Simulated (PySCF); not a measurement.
# KNa (SMILES [Na][K]) at wB97X/def2-TZVPPD

What is the energy change on altering one bond length of KNa at wB97X/def2-TZVPPD? 

The results are computed with PySCF 2.14.0.

3 further runs of the same task are left out: 3 set aside as unsound or not needed. Runs told in other sessions of the task aren't counted.

### Step 1. The structure to begin with

KNa has 2 atoms, charge 0, and is taken as a singlet. SMILES: `[Na][K]`. The shape comes from GFN2-xTB, which is rough for such elements, and wasn't checked as a minimum.

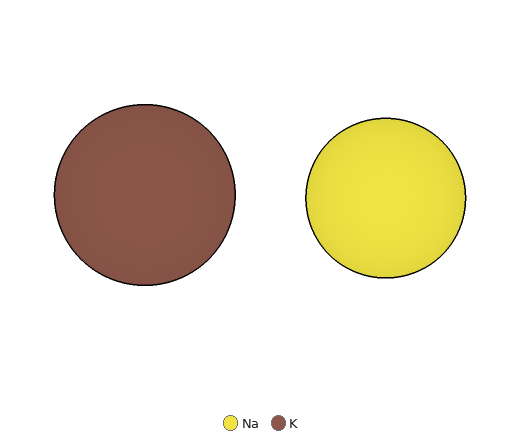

Viewed from a chosen angle; sodium yellow, potassium brown.

### Step 2. A single-point energy at wB97X/def2-TZVPPD

calc.py

```python
# Sodium Potassium
from pyscf import gto, dft

mol = gto.Mole()
mol.atom = '''
Na       0.000000       0.000000       0.000000
K        0.000000       0.000000       3.047590
'''
mol.max_memory = 1860
mol.verbose = 3
mol.basis = 'def2-tzvppd'
mol.spin = 0
mol.build()

mf = dft.RKS(mol)
mf.xc = 'wb97x'
mf.conv_tol = 1e-10
mf.grids.level = 5
mf.kernel()
if not mf.converged:
    mf = mf.newton().run(mf.mo_coeff, mf.mo_occ)

etot = mf.e_tot
print('Final energy', etot)
```

Command:

```console
$ OMP_NUM_THREADS=1 python calc.py
```

Standard output:

```text
converged SCF energy = -762.187206459628
Final energy -762.1872064596284
```

It took 7.2 s on 1 thread of Arm Neoverse V1, shared host; peak memory 0.33 GiB.

### Step 3. The distorted shape at the same level

calc.py

```python
from pyscf import gto, dft

system = gto.M(
    atom='Na 0.000000 0.000000 -3.657110; K 0.000000 0.000000 3.047590',
    verbose=4,
    charge=0,
    basis='def2-tzvppd',
    max_memory=1860,
    spin=0,
)

mf = dft.RKS(system, xc='wb97x')
mf.conv_tol = 1e-10
mf.grids.level = 5
mf.kernel()
if not mf.converged:
    mf = mf.newton().run(mf.mo_coeff, mf.mo_occ)

e_tot = mf.e_tot
print('Final energy', e_tot)
```

Command:

```console
$ OMP_NUM_THREADS=1 python calc.py
```

Standard output:

```text
PySCF version 2.14.0

[INPUT] num. atoms = 2
[INPUT] num. electrons = 30
[INPUT] charge = 0
[INPUT] spin (= nelec alpha-beta = 2S) = 0
[INPUT] symmetry False subgroup None
[INPUT] Mole.unit = angstrom
[INPUT] Symbol           X                Y                Z      unit          X                Y                Z       unit  Magmom
[INPUT]  1 Na     0.000000000000   0.000000000000  -3.657110000000 AA    0.000000000000   0.000000000000  -6.910936307408 Bohr   0.0
[INPUT]  2 K      0.000000000000   0.000000000000   3.047590000000 AA    0.000000000000   0.000000000000   5.759110439963 Bohr   0.0

nuclear repulsion = 16.495598174755
number of shells = 27
number of NR pGTOs = 124
number of NR cGTOs = 71
basis = def2-tzvppd
ecp = {}

******** <class 'pyscf.dft.rks.RKS'> ********
method = RKS
initial guess = minao
damping factor = 0
level_shift factor = 0
DIIS = <class 'pyscf.scf.diis.CDIIS'>
diis_start_cycle = 1
diis_space = 8
diis_damp = 0
SCF conv_tol = 1e-10
SCF conv_tol_grad = None
SCF max_cycles = 50
direct_scf = True
direct_scf_tol = 1e-13
XC library pyscf.dft.libxc version 7.0.0
    S. Lehtola, C. Steigemann, M. J.T. Oliveira, and M. A.L. Marques.,  SoftwareX 7, 1–5 (2018)
XC functionals = wb97x
radial grids:
    Treutler-Ahlrichs [JCP 102, 346 (1995); DOI:10.1063/1.469408] (M4) radial grids

becke partition: Becke, JCP 88, 2547 (1988); DOI:10.1063/1.454033
pruning grids: <function nwchem_prune>
grids dens level: 5
symmetrized grids: False
atomic radii adjust function: <function treutler_atomic_radii_adjust>
small_rho_cutoff = 0
Set gradient conv threshold to 1e-05
Initial guess from minao.
tot grids = 83752
init E= -762.057380258987
  HOMO = -0.100686386711281  LUMO = -0.076792186520656  gap/eV = 0.65019
cycle= 1 E= -762.140258178933  delta_E= -0.0829  |g|= 0.0656  |ddm|= 0.986
  HOMO = -0.12757976522735  LUMO = -0.0484080605045429  gap/eV = 2.15437
cycle= 2 E= -762.147187489183  delta_E= -0.00693  |g|= 0.026  |ddm|= 0.383
  HOMO = -0.133407941037753  LUMO = -0.0444767542602849  gap/eV = 2.41994
cycle= 3 E= -762.147593939854  delta_E= -0.000406  |g|= 0.00755  |ddm|= 0.0619
  HOMO = -0.134514087838181  LUMO = -0.043234150357196  gap/eV = 2.48385
cycle= 4 E= -762.147693085695  delta_E= -9.91e-05  |g|= 0.00284  |ddm|= 0.0347
  HOMO = -0.134331957658178  LUMO = -0.0424328364264035  gap/eV = 2.50070
cycle= 5 E= -762.147723823157  delta_E= -3.07e-05  |g|= 0.00107  |ddm|= 0.0264
  HOMO = -0.133979642697594  LUMO = -0.042250295097964  gap/eV = 2.49608
cycle= 6 E= -762.147726886211  delta_E= -3.06e-06  |g|= 0.000401  |ddm|= 0.0085
  HOMO = -0.133933907530331  LUMO = -0.0421656618248223  gap/eV = 2.49714
cycle= 7 E= -762.147727342569  delta_E= -4.56e-07  |g|= 8.98e-05  |ddm|= 0.00424
  HOMO = -0.133926450181088  LUMO = -0.0421657277515708  gap/eV = 2.49694
cycle= 8 E= -762.147727359051  delta_E= -1.65e-08  |g|= 2.91e-05  |ddm|= 0.000641
  HOMO = -0.133931972631082  LUMO = -0.042164662558255  gap/eV = 2.49712
cycle= 9 E= -762.147727360598  delta_E= -1.55e-09  |g|= 7.99e-06  |ddm|= 0.000189
  HOMO = -0.133931813440456  LUMO = -0.0421649045996579  gap/eV = 2.49710
cycle= 10 E= -762.147727360789  delta_E= -1.91e-10  |g|= 1.69e-06  |ddm|= 6.78e-05
  HOMO = -0.133931707506376  LUMO = -0.0421647933411942  gap/eV = 2.49710
cycle= 11 E= -762.147727360799  delta_E= -9.78e-12  |g|= 5.05e-07  |ddm|= 1.61e-05
  HOMO = -0.133931661953196  LUMO = -0.0421647276077888  gap/eV = 2.49711
Extra cycle  E= -762.147727360798  delta_E= 4.55e-13  |g|= 2.08e-07  |ddm|= 5.1e-06
converged SCF energy = -762.147727360798
Final energy -762.1477273607982
```

Wall time 6.9 s (1 thread of Arm Neoverse V1, shared host); peak memory 0.33 GiB.

### Step 4. Results

Level: wB97X/def2-TZVPPD.

| quantity | value |
| --- | --- |
| first shape: total energy | -762.18721 Eh |
| first shape: dipole moment | 2.96 D |
| first shape: HOMO energy | -4.68 eV |
| first shape: LUMO energy | -0.12 eV |
| first shape: HOMO–LUMO gap | 4.56 eV |
| distorted shape: total energy | -762.14773 Eh |
| distorted shape: dipole moment | 5.38 D |
| distorted shape: HOMO energy | -3.64 eV |
| distorted shape: LUMO energy | -1.15 eV |
| distorted shape: HOMO–LUMO gap | 2.50 eV |
| energy change with the Na1–K2 bond stretched from 3.048 to 6.705 Å | 1.074 eV |

**Reading.** One bond (distorted shape) is far stretched, which a spin-restricted single reference describes badly; a broken-symmetry solution may lie lower. With the Na1–K2 bond stretched from 3.048 to 6.705 Å the energy rises by 1.07 eV (104 kJ/mol). The first shape isn't relaxed at this level, so the change isn't measured from a minimum. A restricted reference can't describe the breaking bond well at this length.
